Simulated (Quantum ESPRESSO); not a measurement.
# Monolayer T-PtSe2: surface electronic structure, part 5 of 6

Wanted: the bands by layer, the work function or ionisation potential, and valence spectra of monolayer T-PtSe2.

From the literature, measured:
- Band energy, conduction band minimum above the Fermi level, 1 ML: 0.24 eV (scanning tunnelling spectroscopy; MBE-grown monolayer islands on bilayer graphene; relative to Fermi level, set by substrate work function and charge transfer from graphene; average over islands). “Atomic-layer controlled THz Spintronic emission from Epitaxially grown Two dimensional PtSe2/ferromagnet heterostructures”, 2023, arxiv:2305.06895.
- Band energy, valence band maximum of the first layer, energy below the Fermi level: 1.47 eV (scanning tunnelling spectroscopy; MBE-grown first layer on HOPG; 77 K; Relative to the Fermi level, which depends on substrate and doping; not an intrinsic band energy). “Precise Layer-Dependent Electronic Structure of MBE-Grown PtSe2”, 2021, arxiv:2105.03334.
- Work function, average local work function of 1T domains: 4.94 eV (STM I(z) spectroscopy; 1T domains in patterned 1H/1T monolayer on Pt(111); Local work function from STM I(z) spectra, averaged over 1T domains of a patterned 1H/1T film on Pt(111), not a free-standing monolayer.). “Intrinsically patterned two-dimensional materials for selective adsorption of molecules and nanoclusters”, 2020, arxiv:2004.02433.

Quantum ESPRESSO 7.5; DFT, PBEsol, plane waves, ultrasoft GBRV pseudopotentials, scalar-relativistic (the session's first sound run).

So far, gap on the k-mesh (eV): step 3 (relaxation) 1.67; step 4 (self-consistent run) 1.39.

## (6) Bands by layer (continued)

States with weight above 0.08 nearest the zero at K of the zone, within the window kept, -6.3 to 5.4 eV (levels that the program groups as degenerate share a row):

```
E (eV)  weight, total  weight, top  weight, middle
 -5.45           1.00         0.04            0.28
 -5.04           2.00         0.06            0.74
 -3.51           2.00         0.19            1.19
 -2.63           1.00         0.01            0.61
 -2.26           1.00         0.09            0.07
 -1.01           2.00         0.18            1.07
  1.84           2.00         0.24            0.68
```

States with weight above 0.08 nearest the zero at Γ of the zone, within the window kept, -6.3 to 5.4 eV (levels that the program groups as degenerate share a row):

```
E (eV)  weight, total  weight, top  weight, middle
 -5.33           2.00         0.02            1.22
 -5.16           1.00         0.13            0.45
 -2.95           2.00         0.01            1.34
 -1.18           1.00         0.11            0.24
 -0.58           1.00         0.22            0.25
 -0.06           2.00         0.13            0.21
  3.07           2.00         0.16            0.57
  4.57           1.00         0.28            0.10
  5.19           1.00         0.19            0.17
```

States with weight above 0.08 nearest the zero at M of the zone, within the window kept, -6.3 to 5.4 eV (levels that the program groups as degenerate share a row):

```
E (eV)  weight, total  weight, top  weight, middle
 -4.01           1.00         0.08            0.46
 -3.87           1.00         0.10            0.19
 -2.42           1.00         0.00            0.85
 -2.36           1.00         0.02            0.62
 -2.01           1.00         0.06            0.57
 -1.98           1.00         0.05            0.21
 -1.39           1.00         0.19            0.22
  2.46           1.00         0.13            0.41
  2.82           1.00         0.09            0.25
  4.75           1.00         0.17            0.28
```

## (7) With spin–orbit coupling: self-consistent run

This step: DFT, PBEsol, plane waves, norm-conserving PseudoDojo pseudopotentials, with spin-orbit coupling (Quantum ESPRESSO 7.5).

Spin–orbit coupling splits and shifts levels of heavy atoms, so the bands are solved again with spinors.

File scf.in:

```
&control
  calculation = 'scf'
  prefix = 'pes'
  outdir = './tmp'
  pseudo_dir = './pp'
  tprnfor = .true.
/
&system
  ibrav = 0
  nat = 3
  ntyp = 2
  ecutwfc = 86.0
  ecutrho = 344.0
  occupations = 'smearing'
  nbnd = 66
  smearing = 'fd'
  degauss = 0.00147
  noncolin = .true.
  lspinorb = .true.
/
&electrons
  conv_thr = 1.8e-08
  mixing_beta = 0.3
  electron_maxstep = 120
  mixing_mode = 'local-TF'
/
ATOMIC_SPECIES
Se 78.9710 Se.upf
Pt 195.0840 Pt.upf
CELL_PARAMETERS angstrom
 3.723999940 0.000000000 0.000000000
 -1.861999970 3.225077040 0.000000000
 0.000000000 0.000000000 17.531001550
ATOMIC_POSITIONS crystal
Se 0.333333330 0.666666670 0.572719090
Pt 0.000000000 0.000000000 0.500000000
Se 0.666666670 0.333333330 0.427280910
K_POINTS automatic
12 12 1 0 0 0
```

Started as:

```sh
OMP_NUM_THREADS=1 mpirun -n 4 pw.x -nk 4 -in scf.in > scf.out
```

The log of the run:

```text
[banner, memory and clock lines left out]
Program PWSCF v.7.5 starts

          URL

     Message from routine setup:
     using ibrav=0 with symmetry is DISCOURAGED, use correct ibrav instead

     G-vector sticks info

     bravais-lattice index     =            0
     lattice parameter (alat)  =       7.0373  a.u.
     unit-cell volume          =    1420.8659 (a.u.)^3
     number of atoms/cell      =            3
     number of atomic types    =            2
     number of electrons       =        50.00
     number of Kohn-Sham states=           66
     kinetic-energy cutoff     =      86.0000  Ry
     charge density cutoff     =     344.0000  Ry
     scf convergence threshold =      1.8E-08
     mixing beta               =       0.3000
     number of iterations used =            8  local-TF  mixing
     Exchange-correlation= PBESOL
                           (   1   4  10   8   0   0   0)
     Non magnetic calculation with spin-orbit

     celldm(1)=   7.037340  celldm(2)=   0.000000  celldm(3)=   0.000000
     celldm(4)=   0.000000  celldm(5)=   0.000000  celldm(6)=   0.000000

     crystal axes: (cart. coord. in units of alat)
               a(1) = (   1.000000   0.000000   0.000000 )
               a(2) = (  -0.500000   0.866025   0.000000 )
               a(3) = (   0.000000   0.000000   4.707573 )

     reciprocal axes: (cart. coord. in units 2 pi/alat)
               b(1) = (  1.000000  0.577351 -0.000000 )
               b(2) = (  0.000000  1.154701  0.000000 )
               b(3) = (  0.000000 -0.000000  0.212424 )

     PseudoPot. # 1 for Se read from file:
     ./pp/Se.upf
     Pseudo is Norm-conserving + core correction, Zval = 16.0
     Generated using ONCVPSP code by D. R. Hamann
     Using radial grid of 1214 points, 10 beta functions with:
                l(1) =   0
                l(2) =   0
                l(3) =   1
                l(4) =   1
                l(5) =   1
                l(6) =   1
                l(7) =   2
                l(8) =   2
                l(9) =   2
               l(10) =   2

     PseudoPot. # 2 for Pt read from file:
     ./pp/Pt.upf
     Pseudo is Norm-conserving + core correction, Zval = 18.0
     Generated using ONCVPSP code by D. R. Hamann
     Using radial grid of 1358 points, 14 beta functions with:
                l(1) =   0
                l(2) =   0
                l(3) =   1
                l(4) =   1
                l(5) =   1
                l(6) =   1
                l(7) =   2
                l(8) =   2
                l(9) =   2
               l(10) =   2
               l(11) =   3
               l(12) =   3
               l(13) =   3
               l(14) =   3

     atomic species   valence    mass     pseudopotential
     Se               16.00    78.97100     Se( 1.00)
     Pt               18.00   195.08400     Pt( 1.00)

     12 Sym. Ops., with inversion, found

   Cartesian axes

     site n.     atom                  positions (alat units)
         1        Se     tau(   1) = (  -0.0000000   0.5773500   2.6961169  )
         2        Pt     tau(   2) = (   0.0000000   0.0000000   2.3537865  )
         3        Se     tau(   3) = (   0.5000000   0.2886750   2.0114561  )

     number of k points=    19  Fermi-Dirac smearing, width (Ry)=  0.0015
                       cart. coord. in units 2pi/alat
        k(    1) = (   0.0000000   0.0000000   0.0000000), wk =   0.0069444
        k(    2) = (   0.0000000   0.0962251   0.0000000), wk =   0.0416667
        k(    3) = (   0.0000000   0.1924502   0.0000000), wk =   0.0416667
        k(    4) = (   0.0000000   0.2886753   0.0000000), wk =   0.0416667
        k(    5) = (   0.0000000   0.3849004   0.0000000), wk =   0.0416667
        k(    6) = (   0.0000000   0.4811254   0.0000000), wk =   0.0416667
        k(    7) = (   0.0000000  -0.5773505   0.0000000), wk =   0.0208333
        k(    8) = (   0.0833333   0.1443376   0.0000000), wk =   0.0416667
        k(    9) = (   0.0833333   0.2405627   0.0000000), wk =   0.0833333
        k(   10) = (   0.0833333   0.3367878   0.0000000), wk =   0.0833333
        k(   11) = (   0.0833333   0.4330129   0.0000000), wk =   0.0833333
        k(   12) = (   0.0833333   0.5292380   0.0000000), wk =   0.0833333
        k(   13) = (   0.1666667   0.2886753   0.0000000), wk =   0.0416667
        k(   14) = (   0.1666667   0.3849004   0.0000000), wk =   0.0833333
        k(   15) = (   0.1666667   0.4811254   0.0000000), wk =   0.0833333
        k(   16) = (   0.1666667   0.5773505   0.0000000), wk =   0.0416667
        k(   17) = (   0.2500000   0.4330129   0.0000000), wk =   0.0416667
        k(   18) = (   0.2500000   0.5292380   0.0000000), wk =   0.0833333
        k(   19) = (   0.3333333   0.5773505   0.0000000), wk =   0.0138889

     Dense  grid:   153009 G-vectors     FFT dimensions: (  45,  45, 200)

     Initial potential from superposition of free atoms

     starting charge      49.9997, renormalised to      50.0000

     negative rho (up, down):  1.624E-05 0.000E+00
     Starting wfcs are   56 randomized atomic wfcs +   10 random wfcs

     per-process dynamical memory:   441.6 Mb

     Self-consistent Calculation

     iteration #  1     ecut=    86.00 Ry     beta= 0.30
     Davidson diagonalization with overlap
     ethr =  1.00E-02,  avg # of iterations =  8.7

     Threshold (ethr) on eigenvalues was too large:
     Diagonalizing with lowered threshold

     Davidson diagonalization with overlap
     ethr =  6.54E-04,  avg # of iterations =  2.1

     negative rho (up, down):  1.596E-05 0.000E+00

     total energy              =    -745.99826834 Ry
     estimated scf accuracy    <       0.32612675 Ry

     iteration #  2     ecut=    86.00 Ry     beta= 0.30
     Davidson diagonalization with overlap
     ethr =  6.52E-04,  avg # of iterations =  1.1

     negative rho (up, down):  3.245E-07 0.000E+00

     total energy              =    -745.97268270 Ry
     estimated scf accuracy    <       0.10414053 Ry

     iteration #  3     ecut=    86.00 Ry     beta= 0.30
     Davidson diagonalization with overlap
     ethr =  2.08E-04,  avg # of iterations =  5.6

     negative rho (up, down):  7.705E-07 0.000E+00

     total energy              =    -745.98755399 Ry
     estimated scf accuracy    <       0.00314762 Ry

     iteration #  4     ecut=    86.00 Ry     beta= 0.30
     Davidson diagonalization with overlap
     ethr =  6.30E-06,  avg # of iterations =  9.4

     negative rho (up, down):  7.346E-08 0.000E+00

     total energy              =    -745.98763902 Ry
     estimated scf accuracy    <       0.00059385 Ry

     iteration #  5     ecut=    86.00 Ry     beta= 0.30
     Davidson diagonalization with overlap
     ethr =  1.19E-06,  avg # of iterations =  3.9

     total energy              =    -745.98767837 Ry
     estimated scf accuracy    <       0.00006196 Ry

     iteration #  6     ecut=    86.00 Ry     beta= 0.30
     Davidson diagonalization with overlap
     ethr =  1.24E-07,  avg # of iterations =  5.5

     total energy              =    -745.98767010 Ry
     estimated scf accuracy    <       0.00004261 Ry

     iteration #  7     ecut=    86.00 Ry     beta= 0.30
     Davidson diagonalization with overlap
     ethr =  8.52E-08,  avg # of iterations =  2.2

     total energy              =    -745.98767659 Ry
     estimated scf accuracy    <       0.00001862 Ry

     iteration #  8     ecut=    86.00 Ry     beta= 0.30
     Davidson diagonalization with overlap
     ethr =  3.72E-08,  avg # of iterations =  2.0

     total energy              =    -745.98767896 Ry
     estimated scf accuracy    <       0.00000210 Ry

     iteration #  9     ecut=    86.00 Ry     beta= 0.30
     Davidson diagonalization with overlap
     ethr =  4.19E-09,  avg # of iterations =  2.2

     total energy              =    -745.98768133 Ry
     estimated scf accuracy    <       0.00000697 Ry

     iteration # 10     ecut=    86.00 Ry     beta= 0.30
     Davidson diagonalization with overlap
     ethr =  4.19E-09,  avg # of iterations =  2.8

     total energy              =    -745.98768261 Ry
     estimated scf accuracy    <       0.00000014 Ry

     iteration # 11     ecut=    86.00 Ry     beta= 0.30
     Davidson diagonalization with overlap
     ethr =  2.71E-10,  avg # of iterations =  5.0

     total energy              =    -745.98768273 Ry
     estimated scf accuracy    <       0.00000024 Ry

     iteration # 12     ecut=    86.00 Ry     beta= 0.30
     Davidson diagonalization with overlap
     ethr =  2.71E-10,  avg # of iterations =  3.0

     End of self-consistent calculation

          k = 0.0000 0.0000 0.0000 ( 19219 PWs)   bands (ev):

   -98.8870 -98.8870 -64.1786 -64.1786 -49.2002 -49.2002 -49.1303 -49.1303
   -48.3919 -48.3919 -48.3795 -48.3795 -48.3377 -48.3377 -48.3307 -48.3307
   -47.5085 -47.5085 -47.5058 -47.5058 -47.4625 -47.4625 -47.4552 -47.4552
   -47.4389 -47.4389 -47.4379 -47.4379 -14.6725 -14.6725 -12.6846 -12.6846
    -6.0632  -6.0632  -5.8299  -5.8299  -5.5854  -5.5854  -3.5381  -3.5381
    -3.3258  -3.3258  -1.5578  -1.5578  -1.1812  -1.1812  -0.6592  -0.6592
    -0.2979  -0.2979   2.5744   2.5744   2.6518   2.6518   4.1677   4.1677
     4.6958   4.6958   5.2134   5.2134   5.3909   5.3909   6.7084   6.7084
     7.2881   7.2881

          k = 0.0000 0.0962 0.0000 ( 19148 PWs)   bands (ev):

   -98.8870 -98.8870 -64.1787 -64.1787 -49.2004 -49.2004 -49.1306 -49.1306
   -48.3915 -48.3915 -48.3803 -48.3803 -48.3373 -48.3373 -48.3310 -48.3310
   -47.5083 -47.5083 -47.5058 -47.5058 -47.4624 -47.4624 -47.4556 -47.4556
   -47.4387 -47.4387 -47.4379 -47.4379 -14.5954 -14.5954 -12.6954 -12.6954
    -6.0417  -6.0417  -5.7918  -5.7918  -5.5310  -5.5310  -3.6195  -3.6195
    -3.4103  -3.4103  -1.8792  -1.8792  -1.0401  -1.0401  -0.6231  -0.6231
    -0.3196  -0.3196   2.0805   2.0805   2.4950   2.4950   4.4336   4.4336
     5.0124   5.0124   5.4751   5.4751   5.5436   5.5436   6.7223   6.7223
     7.2959   7.2960

          k = 0.0000 0.1925 0.0000 ( 19162 PWs)   bands (ev):

[...]
7.4594   7.4595

          k = 0.0000 0.2887 0.0000 ( 19172 PWs)   bands (ev):

[...]
7.7589   7.7589

          k = 0.0000 0.3849 0.0000 ( 19118 PWs)   bands (ev):

[...]
8.2135   8.2135

          k = 0.0000 0.4811 0.0000 ( 19128 PWs)   bands (ev):

[...]
8.4882   8.4882

          k = 0.0000-0.5774 0.0000 ( 19108 PWs)   bands (ev):

[...]
8.4061   8.4062

          k = 0.0833 0.1443 0.0000 ( 19135 PWs)   bands (ev):

[...]
7.4426   7.4426

          k = 0.0833 0.2406 0.0000 ( 19173 PWs)   bands (ev):

[...]
7.6375   7.6376

          k = 0.0833 0.3368 0.0000 ( 19156 PWs)   bands (ev):

[...]
8.0502   8.0502

          k = 0.0833 0.4330 0.0000 ( 19136 PWs)   bands (ev):

[...]
8.4482   8.4483

          k = 0.0833 0.5292 0.0000 ( 19117 PWs)   bands (ev):

[...]
8.4698   8.4699

          k = 0.1667 0.2887 0.0000 ( 19143 PWs)   bands (ev):

[...]
8.0408   8.0408

          k = 0.1667 0.3849 0.0000 ( 19136 PWs)   bands (ev):

[...]
8.2456   8.2456

          k = 0.1667 0.4811 0.0000 ( 19137 PWs)   bands (ev):

[...]
8.7133   8.7135

          k = 0.1667 0.5774 0.0000 ( 19106 PWs)   bands (ev):

[...]
8.7867   8.7867

          k = 0.2500 0.4330 0.0000 ( 19112 PWs)   bands (ev):

[...]
8.5973   8.5973

          k = 0.2500 0.5292 0.0000 ( 19084 PWs)   bands (ev):

[...]
8.9193   8.9194

          k = 0.3333 0.5774 0.0000 ( 19026 PWs)   bands (ev):

   -98.8868 -98.8868 -64.1802 -64.1802 -49.2040 -49.2040 -49.1348 -49.1348
   -48.3912 -48.3912 -48.3858 -48.3858 -48.3358 -48.3358 -48.3319 -48.3319
   -47.5069 -47.5069 -47.5062 -47.5062 -47.4614 -47.4614 -47.4600 -47.4600
   -47.4376 -47.4376 -47.4365 -47.4365 -12.9609 -12.9609 -12.8988 -12.8988
    -5.9399  -5.9399  -5.6928  -5.6928  -5.4992  -5.4992  -4.3225  -4.3225
    -3.8092  -3.8092  -3.1086  -3.1086  -2.7544  -2.7544  -1.4862  -1.4862
    -1.3493  -1.3493   1.4044   1.4044   1.4090   1.4090   5.7914   5.7914
     7.6718   7.6718   7.8921   7.8921   8.3790   8.3790   8.4756   8.4756
     9.0887   9.0888

     the Fermi energy is     0.3986 ev

!    total energy              =    -745.98768283 Ry
     estimated scf accuracy    <          1.7E-09 Ry
     smearing contrib. (-TS)   =      -0.00000000 Ry
     internal energy E=F+TS    =    -745.98768283 Ry

     The total energy is F=E-TS. E is the sum of the following terms:
     one-electron contribution =   -2788.02319692 Ry
     hartree contribution      =    1386.23221416 Ry
     xc contribution           =    -143.22883747 Ry
     ewald contribution        =     799.03213740 Ry

     convergence has been achieved in  12 iterations

     Forces acting on atoms (cartesian axes, Ry/au):

     atom    1 type  1   force =     0.00000000    0.00000000    0.00423482
     atom    2 type  2   force =     0.00000000   -0.00000000    0.00000000
     atom    3 type  1   force =     0.00000000    0.00000000   -0.00423482

     Total force =     0.005989     Total SCF correction =     0.000136

     XML data file, charge density, pseudopotentials, collected wavefunctions

                                        0.00s GPU  (     339 calls)
```

The job ended after 3.5 min (4 MPI ranks of Intel Xeon 6975P-C (Granite Rapids), shared host).

Numbers from this step:

```
free energy       : -10149.6795 eV
Fermi energy      : 0.3986 eV
gap on the k-mesh : 1.266 eV
```

## (8) With spin–orbit coupling: planar potential

pp.x writes the bare plus Hartree potential and average.x takes its planar mean, whose flat part in the vacuum is the vacuum level.

File pp.in:

```
&inputpp
  prefix = 'pes'
  outdir = './tmp'
  filplot = 'v.dat'
  plot_num = 11
/
```

File average.in:

```
1
v.dat
1.0
400
3
3.779
```

Started as:

```sh
OMP_NUM_THREADS=1 pp.x -in pp.in > pp.out
OMP_NUM_THREADS=1 average.x < average.in > average.out
```

The log of the run:

```text
[banner, memory and clock lines left out]
Program POST-PROC v.7.5 starts

          URL

     ./tmp/pes.save/

     IMPORTANT: XC functional enforced from input :
     Exchange-correlation= PBESOL
                           (   1   4  10   8   0   0   0)
     Any further DFT definition will be discarded
     Please, verify this is what you really want

     G-vector sticks info

     Calling punch_plot, plot_num =  11
     Writing data to file  v.dat
     Message from routine chdens:
     namelist plot not found or invalid, exiting
```

Run time: 2.7 s. Hardware: 1 MPI rank.

Numbers from this step:

* ionisation potential, upper face: 5.606 eV
* upper vacuum level less the lowest empty level (Kohn–Sham affinity): 4.363 eV
* ionisation potential, lower face: 5.606 eV

From the valence-band maximum. Table of planar mean, electrostatic potential by z:

```
z (Å)  planar mean, electrostatic potential (eV)
    0                                       5.61
    1                                       5.61
    2                                       5.61
    3                                       5.61
    4                                       5.60
    5                                       5.57
    6                                       5.06
    7                                      -3.33
    8                                      -7.95
    9                                      -18.0
   10                                      -10.0
   11                                       3.04
   12                                       5.47
   13                                       5.60
   14                                       5.61
   15                                       5.61
   16                                       5.61
   17                                       5.61
```

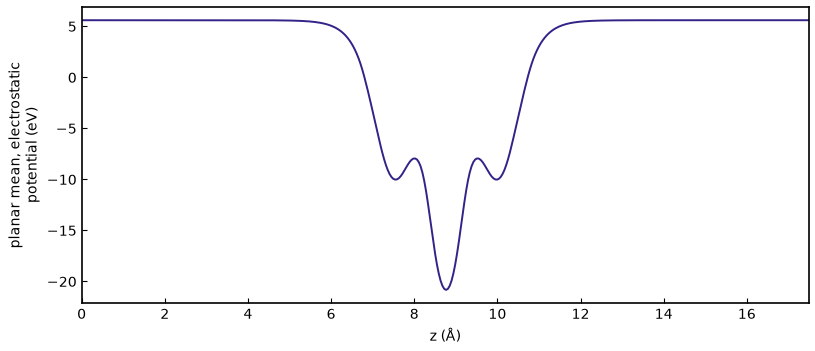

Planar mean, electrostatic potential, plotted against z.

(Part 5 of 6 ends here.)

[Logs are printed without paths, hosts, clocks, repeated set-up lines and the standing remarks that a program may print on its own settings, such as how far it seeks lower states.]

[Hosts, paths, dates, database ids (printed as entryN), source tags and the programs' standing remarks are cut or masked in the printed files.]

[Maps of the electrostatic potential energy from the unnamed code leave out the sawtooth potential of an applied field or a dipole correction, so their vacuum need not be flat; work functions include it.]
